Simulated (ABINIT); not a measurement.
# Cs2SnI6 (Fm-3m): Bethe-Salpeter spectra with ABINIT, part 2 of 2

Aim: the absorption spectrum of Cs2SnI6 (Fm-3m) with electron-hole interaction, and what each part of the kernel does.

ABINIT 10.8.3; PBE and many-body steps on it, plane waves. Known limits of the many-body steps: not at the basis limit; no spin-orbit coupling; coarse k mesh; bindings not settled in the k mesh.

So far. Step 4 (Self-energy, 2×2×2 mesh, 252 bands, screening to 81.6 …): The gap on the mesh goes from 0.17 eV to 1.34 eV, a correction of +1.17 eV. Step 5 (Excitons): The lowest state lies at 1.082 eV, 0.254 eV under the direct gap.

## 6. Triplet (no exchange term)

Level of this step: Bethe-Salpeter equation on PBE with a scissors shift, plane waves, norm-conserving pseudopotentials (ABINIT).

run.abi reads:

```
acell 3*1.0 Angstrom
rprim 
  -0.000000000000 5.813800000000 5.813800000000
  5.813800000000 -0.000000000000 5.813800000000
  5.813800000000 5.813800000000 -0.000000000000
ntypat 3
znucl 55 50 53
natom 9
typat 1 1 2 3 3 3 3 3 3
xred 
  0.250000000000 0.250000000000 0.250000000000
  0.750000000000 0.750000000000 0.750000000000
  0.000000000000 0.000000000000 0.000000000000
  0.754640000000 0.245360000000 0.245360000000
  0.245360000000 0.754640000000 0.245360000000
  0.245360000000 0.754640000000 0.754640000000
  0.754640000000 0.245360000000 0.754640000000
  0.245360000000 0.245360000000 0.754640000000
  0.754640000000 0.754640000000 0.245360000000
pp_dirpath "pseudos"
pseudos "Cs.upf, Sn.upf, I.upf"
ecut 38
ngkpt 2 2 2
nshiftk 1
shiftk 0 0 0
kptopt 1
chksymbreak 0
istwfk *1
occopt 1
irdwfk 1
optdriver 99
bs_calctype 1
mbpt_sciss 1.167 eV
bs_loband 80
nband 97
bs_exchange_term 0
bs_coulomb_term 11
bs_coupling 0
bs_algorithm 1
bs_freq_mesh 0 5 0.05 eV
zcut 0.15 eV
ecuteps 3
ecutwfn 19
inclvkb 2
irdscr 1
indata_prefix "in"
outdata_prefix "out"
tmpdata_prefix "tmp"
```

Launch:

```
$ OMP_NUM_THREADS=1 mpirun -n 4 abinit run.abi > log
```

Numbers of over 12 decimals in the logs are rounded to 6 here.

Output:

```text
.Version 10.8.3 of ABINIT. v10.8.2 released Aug 2026.

 Symmetries : space group Fm -3 m (#225); Bravais cF (face-center cubic)
[... echo of the input left out ...]
== DATASET  1 ==================================================================
-   mpi_nproc: 4, omp_nthreads: 1 (-1 if OMP is not activated)

--- !DatasetInfo
iteration_state: {dtset: 1, }
dimensions: {natom: 9, nkpt: 3, mband: 97, nsppol: 1, nspinor: 1, nspden: 1, mpw: 10489, }
cutoff_energies: {ecut:  19.0, pawecutdg:  -1.0, }
electrons: {nelect:   1.90000000E+02, charge:   0.00000000E+00, occopt:   1.00000000E+00, tsmear:   1.00000000E-02, }

 Exciton: Calculation of dielectric properties by solving the Bethe-Salpeter equation
 in frequency domain and reciprocal space on a transitions basis set.
 Based on a program developed by L. Reining, V. Olevano, F. Sottile,
 S. Albrecht, and G. Onida. Incorporated in ABINIT by M. Giantomassi.

.Using double precision arithmetic ; gwpc =  8

[... cell and pseudopotentials left out ...]
--------------------------------------------------------------------------------

 ==== K-mesh for the wavefunctions ====
 Number of points in the irreducible wedge :     3
[... list of points left out ...]
 Together with 48 symmetry operations and time-reversal symmetry
 yields     8 points in the full Brillouin Zone.

 ==== Q-mesh for the screening function ====
 Number of points in the irreducible wedge :     3
[... list of points left out ...]
 Together with 48 symmetry operations and time-reversal symmetry
 yields     8 points in the full Brillouin Zone.

 vcoul_init : cutoff-mode = AUXILIARY_FUNCTION
 q-points for optical limit:   1
     1)      0.000010    0.000020    0.000030
 setmesh: FFT mesh size selected  =    45x   45x   45
[...]
q = (  1.748554  1.748554  0.000000) [r.l.u.]
 Number of electrons calculated from density =  188.1345; Expected =  190.0000
 average of density, n =  0.070935
 r_s =    1.4986
 omega_plasma =   25.6913 [eV]

. Writing resonant excitonic Hamiltonian on file out_BSR; file size=   0.00 [Gb].
 Direct diagonalization of the resonant excitonic Hamiltonian, Matrix size= 256
. Using LAPACK sequential version.
 Excitonic eigenvalues in eV up to n=   32
   1.03998   1.04124   1.04457   1.48711   1.48941   1.49119   1.57509   1.58283
   1.86124   1.86196   1.86220   2.09317   2.09508   2.14367   2.28346   2.29572
   2.35711   2.37356   2.37546   2.45606   2.45770   2.45782   2.48188   2.50115
   2.50745   2.50770   2.50969   2.51120   2.52071   2.53121   2.58217   2.58243

 First excitonic eigenvalue=    1.04 [eV]
 Last  excitonic eigenvalue=    8.70 [eV]

 GW  direct gap       1.34  0.00 [eV]
 EXC direct gap       1.04  0.00 [eV]
 EXC binding energy   0.30  0.00 [eV]

 Excitonic eigenvalues up to the GW energy gap [eV]
  1 (  1.04  0.00)
  2 (  1.04  0.00)
  3 (  1.04  0.00)

 Macroscopic dielectric function:
 omega [eV] <KS_RPA_nlf>  <GW_RPA_nlf>  <BSE>
   0.0000   9.8922   0.0000   4.9146   0.0000   5.9523   0.0000
   0.0500   9.9256   0.2539   4.9168   0.0132   5.9566   0.0268
   0.1000  10.0268   0.5238   4.9232   0.0265   5.9695   0.0540
[...]
0.4000  12.2723   4.2240   5.0579   0.1158   6.2451   0.2464
   0.4500  12.7636   5.9189   5.0982   0.1336   6.3296   0.2883

 Writing KS-RPA macroscopic dielectric function without local fields to file: out_RPA_NLF_MDF
 Writing GW-RPA macroscopic dielectric function without local fields to file: out_GW_NLF_MDF
 Writing EXC Macroscopic dielectric function to file: out_EXC_MDF

== END DATASET(S) ==============================================================
================================================================================

 -outvars: echo values of variables after computation  --------
           etotal      0.0000000000E+00
            nband          97
             nkpt           3
          spgroup         225
 [... the other variables as echoed above ...]

 Calculation completed.
```

Wall time 45 s (4 MPI ranks of Arm Neoverse V2, shared host); peak memory 1.7 GiB.

The lowest triplet lies at 1.040 eV; without spin-orbit coupling triplets are dark, so no spectrum is read.

## 7. Beyond Tamm-Dancoff

run.abi, as its differences from that of step 6:

```diff
@@ -35,5 +35,5 @@
 nband 97
-bs_exchange_term 0
+bs_exchange_term 1
 bs_coulomb_term 11
-bs_coupling 0
+bs_coupling 1
 bs_algorithm 1
```

Output:

```text
.Version 10.8.3 of ABINIT. v10.8.2 released Aug 2026.

 Symmetries : space group Fm -3 m (#225); Bravais cF (face-center cubic)
[... echo of the input left out ...]
== DATASET  1 ==================================================================
-   mpi_nproc: 4, omp_nthreads: 1 (-1 if OMP is not activated)

--- !DatasetInfo
iteration_state: {dtset: 1, }
dimensions: {natom: 9, nkpt: 3, mband: 97, nsppol: 1, nspinor: 1, nspden: 1, mpw: 10489, }
cutoff_energies: {ecut:  19.0, pawecutdg:  -1.0, }
electrons: {nelect:   1.90000000E+02, charge:   0.00000000E+00, occopt:   1.00000000E+00, tsmear:   1.00000000E-02, }

 Exciton: Calculation of dielectric properties by solving the Bethe-Salpeter equation
 in frequency domain and reciprocal space on a transitions basis set.
 Based on a program developed by L. Reining, V. Olevano, F. Sottile,
 S. Albrecht, and G. Onida. Incorporated in ABINIT by M. Giantomassi.

.Using double precision arithmetic ; gwpc =  8

[... cell and pseudopotentials left out ...]
--------------------------------------------------------------------------------

 ==== K-mesh for the wavefunctions ====
 Number of points in the irreducible wedge :     3
[... list of points left out ...]
 Together with 48 symmetry operations and time-reversal symmetry
 yields     8 points in the full Brillouin Zone.

 ==== Q-mesh for the screening function ====
 Number of points in the irreducible wedge :     3
[... list of points left out ...]
 Together with 48 symmetry operations and time-reversal symmetry
 yields     8 points in the full Brillouin Zone.

 vcoul_init : cutoff-mode = AUXILIARY_FUNCTION
 q-points for optical limit:   1
     1)      0.000010    0.000020    0.000030
 setmesh: FFT mesh size selected  =    45x   45x   45
[...]
q = (  2.019056  0.000000  0.000000) [r.l.u.]
 q = (  0.000000  2.019056  0.000000) [r.l.u.]
 q = (  0.000000  0.000000  2.019056) [r.l.u.]
 q = (  0.000000  1.748554  1.748554) [r.l.u.]
 q = (  1.748554  0.000000  1.748554) [r.l.u.]
 q = (  1.748554  1.748554  0.000000) [r.l.u.]
 Number of electrons calculated from density =  188.1345; Expected =  190.0000
 average of density, n =  0.070935
 r_s =    1.4986
 omega_plasma =   25.6913 [eV]

. Writing resonant excitonic Hamiltonian on file out_BSR; file size=   0.00 [Gb].
. Writing coupling excitonic Hamiltonian on file out_BSC; file size=   0.00 [Gb].
. Direct diagonalization of the full excitonic Hamiltonian, Matrix size= 512
. Using LAPACK sequential version to solve FHv = ev with H positive definite.
 First excitonic eigenvalue:    1.08 [eV].
 Last  excitonic eigenvalue:    8.78 [eV].

 GW  direct gap       1.34  0.00 [eV]
 EXC direct gap       1.08  0.00 [eV]
 EXC binding energy   0.25  0.00 [eV]

 Excitonic eigenvalues up to the GW energy gap [eV]
257 (  1.08  0.00)
258 (  1.08  0.00)
259 (  1.09  0.00)

 Macroscopic dielectric function:
 omega [eV] <KS_RPA_nlf>  <GW_RPA_nlf>  <BSE>
   0.0000   9.8922   0.0000   4.9146   0.0000   5.1126   0.0000
   0.0500   9.9256   0.2539   4.9168   0.0132   5.1158   0.0195
   0.1000  10.0268   0.5238   4.9232   0.0265   5.1252   0.0393
[...]
0.4000  12.2723   4.2240   5.0579   0.1158   5.3257   0.1770
   0.4500  12.7636   5.9189   5.0982   0.1336   5.3867   0.2062

 Writing KS-RPA macroscopic dielectric function without local fields to file: out_RPA_NLF_MDF
 Writing GW-RPA macroscopic dielectric function without local fields to file: out_GW_NLF_MDF
 Writing EXC Macroscopic dielectric function to file: out_EXC_MDF

== END DATASET(S) ==============================================================
================================================================================

 -outvars: echo values of variables after computation  --------
           etotal      0.0000000000E+00
            nband          97
             nkpt           3
          spgroup         225
 [... the other variables as echoed above ...]

 Calculation completed.
```

Wall time 54 s (4 MPI ranks); peak memory 1.7 GiB.

Numbers from this step:

```yaml
direct_gap_of_the_transition_levels: 1.336 eV
transitions_in_the_window: 256
lowest_state: 1.08 eV
binding_of_the_lowest_state_below_the_direct_gap: 0.2560 eV
coulomb_term_of_one_mesh_cell: 0.2539 eV
```

The binding is 1.0 times the screened Coulomb term of one mesh cell (0.25 eV), so it is not shown settled.

The lowest state lies at 1.080 eV, 0.256 eV under the direct gap.

## 8. Model screening

run.abi, as its differences from that of step 7:

```diff
@@ -33,9 +33,9 @@
 mbpt_sciss 1.167 eV
-bs_loband 80
-nband 97
+bs_loband 79
+nband 106
 bs_exchange_term 1
-bs_coulomb_term 11
-bs_coupling 1
-bs_algorithm 1
-bs_freq_mesh 0 5 0.05 eV
+bs_coulomb_term 21
+bs_coupling 0
+bs_algorithm 2
+bs_freq_mesh 0 7 0.05 eV
 zcut 0.15 eV
@@ -44,3 +44,6 @@
 inclvkb 2
-irdscr 1
+mdf_epsinf 11
+irdden 1
+bs_haydock_niter 300
+bs_haydock_tol -0.02 0
 indata_prefix "in"
```

Output:

```text
.Version 10.8.3 of ABINIT. v10.8.2 released Aug 2026.

 Symmetries : space group Fm -3 m (#225); Bravais cF (face-center cubic)
[... echo of the input left out ...]
== DATASET  1 ==================================================================
-   mpi_nproc: 4, omp_nthreads: 1 (-1 if OMP is not activated)

--- !DatasetInfo
iteration_state: {dtset: 1, }
dimensions: {natom: 9, nkpt: 3, mband: 106, nsppol: 1, nspinor: 1, nspden: 1, mpw: 10489, }
cutoff_energies: {ecut:  19.0, pawecutdg:  -1.0, }
[...]
0.0500  11.6530   0.2547   6.3525   0.0137   6.5289   0.0181
   0.1000  11.7546   0.5255   6.3592   0.0275   6.5377   0.0363
[...]
0.4000  14.0084   4.2306   6.4985   0.1195   6.7226   0.1618
   0.4500  14.5020   5.9265   6.5401   0.1377   6.7785   0.1879

== END DATASET(S) ==============================================================
================================================================================

 -outvars: echo values of variables after computation  --------
           etotal      0.0000000000E+00
            nband         106
             nkpt           3
          spgroup         225
 [... the other variables as echoed above ...]

 Calculation completed.
```

Elapsed: 5.9 min, on 4 MPI ranks; peak memory 1.9 GiB; 24 min of CPU time.

Numbers from this step:

| Item | Value |
| --- | --- |
| direct gap of the transition levels | 1.336 eV |
| transitions in the window | 1496 |
| Coulomb term of one mesh cell | 0.2539 eV |

The ε₂ has structure finer than the step of the table below, so its rows give means over 0.25 eV, whole bins alone (the curve runs from 0 to 6.95 eV). Peaks (eV: height): BSE 1.600: 15.4, 4.750: 4.53, 6.500: 8.46; no electron-hole interaction 1.800: 15.9, 2.750: 3.65, 5.150: 6.37, 5.850: 7.76, 6.400: 6.35; Kohn-Sham, no shift 0.650: 15.6, 1.600: 3.64, 4.000: 6.33, 4.650: 7.75, 5.950: 8.12.

Mean over the three Cartesian directions of q; broadening 0.15 eV; transition window only. Limits: finite bands, cutoff and mesh; no spin-orbit coupling; coarse k mesh; exciton not shown settled in the k mesh. Table of ε₂ by photon energy; means over each step:

| photon energy (eV) | BSE | no electron-hole interaction | Kohn-Sham, no shift |
| --- | --- | --- | --- |
| 0.25 | 0.0955 | 0.0714 | 1.84 |
| 0.50 | 0.220 | 0.159 | 8.96 |
| 0.75 | 0.431 | 0.292 | 10.2 |
| 1.00 | 0.905 | 0.541 | 2.67 |
| 1.25 | 2.51 | 1.15 | 1.44 |
| 1.50 | 10.1 | 3.53 | 2.64 |
| 1.75 | 9.14 | 12.3 | 2.21 |
| 2.00 | 2.44 | 6.85 | 1.03 |
| 2.25 | 1.45 | 2.05 | 1.06 |
| 2.50 | 2.58 | 1.65 | 0.766 |
| 2.75 | 1.71 | 3.12 | 0.818 |
| 3.00 | 0.878 | 1.60 | 0.788 |
| 3.25 | 0.878 | 1.11 | 1.37 |
| 3.50 | 0.880 | 0.956 | 2.67 |
| 3.75 | 0.967 | 0.843 | 4.96 |
| 4.00 | 0.808 | 0.796 | 5.86 |
| 4.25 | 0.967 | 0.903 | 3.46 |
| 4.50 | 1.95 | 1.86 | 5.11 |
| 4.75 | 3.99 | 3.13 | 6.59 |
| 5.00 | 3.79 | 5.79 | 4.38 |
| 5.25 | 2.38 | 5.13 | 6.04 |
| 5.50 | 3.45 | 3.44 | 6.09 |
| 5.75 | 4.01 | 6.36 | 6.23 |
| 6.00 | 3.34 | 5.55 | 7.15 |
| 6.25 | 5.46 | 4.85 | 3.84 |
| 6.50 | 7.98 | 6.21 | 4.52 |
| 6.75 | 6.53 | 5.97 | 5.00 |

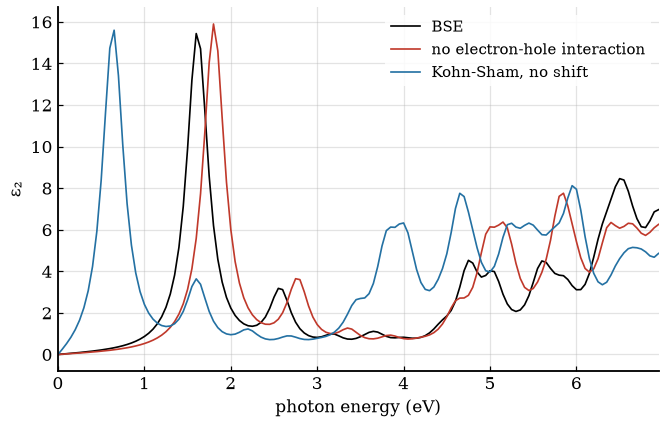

ε₂ against photon energy.

## 9. Empty states on the mesh, 2×2×2 mesh, 122 bands

This step: DFT, PBE, plane waves, norm-conserving pseudopotentials.

run.abi, as its differences from that of step 8:

```diff
@@ -24,26 +24,13 @@
 nshiftk 1
-shiftk 0 0 0
-kptopt 1
+shiftk 0.11 0.21 0.31
+kptopt 3
 chksymbreak 0
+iscf -2
+irdden 1
 istwfk *1
-occopt 1
-irdwfk 1
-optdriver 99
-bs_calctype 1
-mbpt_sciss 1.167 eV
-bs_loband 79
-nband 106
-bs_exchange_term 1
-bs_coulomb_term 21
-bs_coupling 0
-bs_algorithm 2
-bs_freq_mesh 0 7 0.05 eV
-zcut 0.15 eV
-ecuteps 3
-ecutwfn 19
-inclvkb 2
-mdf_epsinf 11
-irdden 1
-bs_haydock_niter 300
-bs_haydock_tol -0.02 0
+nband 122
+nbdbuf 10
+tolwfr 1e-09
+nstep 60
+prtvol 0
 indata_prefix "in"
```

Output:

```text
.Version 10.8.3 of ABINIT. v10.8.2 released Aug 2026.

 Symmetries : space group Fm -3 m (#225); Bravais cF (face-center cubic)
[... echo of the input left out ...]
== DATASET  1 ==================================================================
-   mpi_nproc: 4, omp_nthreads: 1 (-1 if OMP is not activated)

--- !DatasetInfo
iteration_state: {dtset: 1, }
dimensions: {natom: 9, nkpt: 8, mband: 122, nsppol: 1, nspinor: 1, nspden: 1, mpw: 29726, }
cutoff_energies: {ecut:  38.0, pawecutdg:  -1.0, }
[...]
0.31138    0.31244    0.33517    0.33943    0.33947    0.37530    0.38057    0.40261
   0.41053    0.41075    0.42625    0.42785    0.42814    0.43734    0.46799    0.47393
   0.47760    0.49112
 prteigrs : prtvol=0 or 1, do not print more k-points.

== END DATASET(S) ==============================================================
================================================================================

 -outvars: echo values of variables after computation  --------
            nband         122
             nkpt           8
          spgroup         225
 [... the other variables as echoed above ...]

 Calculation completed.
```

The job ended after 6.5 min (4 MPI ranks; peak memory 1.1 GiB; 26 min of CPU time).

This step gave:

* gap: 0.4188 eV
* k of the valence top: 0.055, 0.105, 0.155
* k of the conduction bottom: 0.055, 0.105, 0.155
* least direct gap: 0.4188 eV
* k points computed: 8
* lowest point of the top converged band, above the valence top: 7.278 eV

On this mesh the gap is 0.419 eV.

## 10. Shifted k mesh (2×2×2)

This step: Bethe-Salpeter equation on PBE with a scissors shift, plane waves, norm-conserving pseudopotentials.

run.abi, as its differences from that of step 9:

```diff
@@ -27,10 +27,23 @@
 chksymbreak 0
-iscf -2
+istwfk *1
+occopt 1
+irdwfk 1
+optdriver 99
+bs_calctype 1
+mbpt_sciss 1.167 eV
+bs_loband 79
+nband 106
+bs_exchange_term 1
+bs_coulomb_term 21
+bs_coupling 0
+bs_algorithm 2
+bs_freq_mesh 0 8 0.05 eV
+zcut 0.15 eV
+ecuteps 3
+ecutwfn 19
+inclvkb 2
+mdf_epsinf 11
 irdden 1
-istwfk *1
-nband 122
-nbdbuf 10
-tolwfr 1e-09
-nstep 60
-prtvol 0
+bs_haydock_niter 300
+bs_haydock_tol -0.02 0
 indata_prefix "in"
```

Output:

```text
.Version 10.8.3 of ABINIT. v10.8.2 released Aug 2026.

 Symmetries : space group Fm -3 m (#225); Bravais cF (face-center cubic)
[... echo of the input left out ...]
== DATASET  1 ==================================================================
-   mpi_nproc: 4, omp_nthreads: 1 (-1 if OMP is not activated)

--- !DatasetInfo
iteration_state: {dtset: 1, }
dimensions: {natom: 9, nkpt: 8, mband: 106, nsppol: 1, nspinor: 1, nspden: 1, mpw: 10514, }
cutoff_energies: {ecut:  19.0, pawecutdg:  -1.0, }
[...]
0.0500   5.5135   0.0309   4.0319   0.0036   4.0013   0.0043
   0.1000   5.5275   0.0628   4.0337   0.0072   4.0034   0.0085
[...]
0.4000   5.8465   0.3592   4.0700   0.0303   4.0466   0.0365
   0.4500   5.9515   0.4530   4.0806   0.0346   4.0594   0.0419

== END DATASET(S) ==============================================================
================================================================================

 -outvars: echo values of variables after computation  --------
           etotal      0.0000000000E+00
            nband         106
             nkpt           8
          spgroup         225
 [... the other variables as echoed above ...]

 Calculation completed.
```

Elapsed: 7.2 min, on 4 MPI ranks; peak memory 4.1 GiB.

Numbers from this step:

```
direct gap of the transition levels : 1.586 eV
transitions in the window           : 1496
Coulomb term of one mesh cell       : 0.2539 eV
```

## 11. The runs together

Times are wall times on 4 MPI ranks of Arm Neoverse V2, shared host, good to a factor of about two.

```
                       run   mesh  transitions  broadening (eV)  direct gap (eV)  lowest state (eV)  binding (eV)  mesh cell's term (eV)  tallest peak (eV)  height     time
                  excitons  2×2×2         1496             0.15            1.336              1.082         0.254                  0.254               1.55    17.0  5.8 min
triplet (no exchange term)  2×2×2          256             0.15            1.336              1.040         0.296                  0.254                  -       -     45 s
       beyond Tamm-Dancoff  2×2×2          256             0.15            1.336              1.080         0.256                  0.254               1.55    16.0     54 s
           model screening  2×2×2         1496             0.15            1.336                  -             -                  0.254               1.60    15.4  5.9 min
    shifted k mesh (2×2×2)  2×2×2         1496             0.15            1.586                  -             -                  0.254               6.55    6.31  7.2 min
```

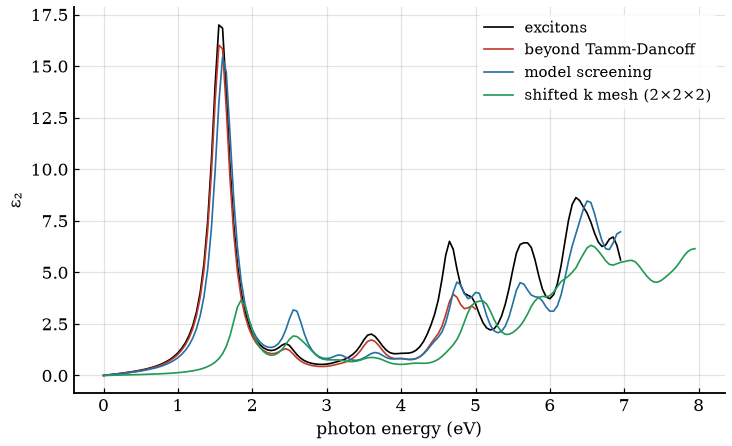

The spectra of the runs.

## 12. Results

| Item | Value |
| --- | --- |
| excitons | lowest state 1.082 eV (not settled in the k mesh) |
| triplet (no exchange term) | lowest state 1.040 eV (not settled in the k mesh) |
| beyond Tamm-Dancoff | lowest state 1.080 eV (not settled in the k mesh) |
| model screening | tallest peak 1.6 eV |
| shifted k mesh (2×2×2) | tallest peak 6.5 eV |

What this shows: On the 2×2×2 mesh the lowest exciton lies at 1.082 eV, 0.254 eV below the direct gap; one cell of the mesh carries a screened Coulomb term of 0.25 eV, so this binding is not shown settled. That state is dark or weak; the first strong one lies at 1.572 eV. Bindings below are those of the lowest state. Triplet (no exchange term), against «excitons (2×2×2)»: the lowest state moves by −0.042 eV (keys changed: bs_loband, nband, bs_exchange_term and bs_freq_mesh). Triplets are dark. Beyond Tamm-Dancoff, against «excitons (2×2×2)»: the lowest state stays within 0.01 eV (keys changed: bs_loband, nband, bs_coupling and bs_freq_mesh). Model screening, against «excitons (2×2×2)»: the tallest peak goes from 1.55 eV to 1.60 eV (keys changed: bs_coulomb_term, bs_algorithm, irdscr, mdf_epsinf, irdden, bs_haydock_niter and bs_haydock_tol). Shifted k mesh (2×2×2), against «model screening (2×2×2)»: the tallest peak goes from 1.60 eV to 6.55 eV (keys changed: shiftk, kptopt and bs_freq_mesh). For «beyond Tamm-Dancoff» the program prints the energy to 0.01 eV alone, so further digits and smaller shifts mean nothing. Lines within a few meV of each other can be one level split by numerical noise, or distinct levels. Screening is static and electronic alone, and only transitions inside the band window count. The 2×2×2 mesh is coarse for this cell, which bears on the long-range parts of exchange and screening. The many-body steps are scalar-relativistic: spin-orbit coupling is not in them.

[Paths, hosts, dates, memory and timing lines, banners, echoed tables and standing remarks are left out of the program output.]

[Logs are printed without paths, hosts, clocks, repeated set-up lines and the standing remarks that a program may print on its own settings, such as how far it seeks lower states.]

[Runs of the session that timed out or met a known fault of the program may be left out.]

[Hosts, paths, dates, database ids (printed as entryN), source tags and the programs' standing remarks are cut or masked in the printed files.]

[G0W0 gaps are taken among the corrected bands and points alone; a level outside them can change the order at an edge.]

[Where the unnamed code stands beside ABINIT at settings called matched, ABINIT's density can come from a denser mesh and the files from another edition; pairs whose starting gaps differed by over 0.03 eV were left out, so agreement reads better than it is.]
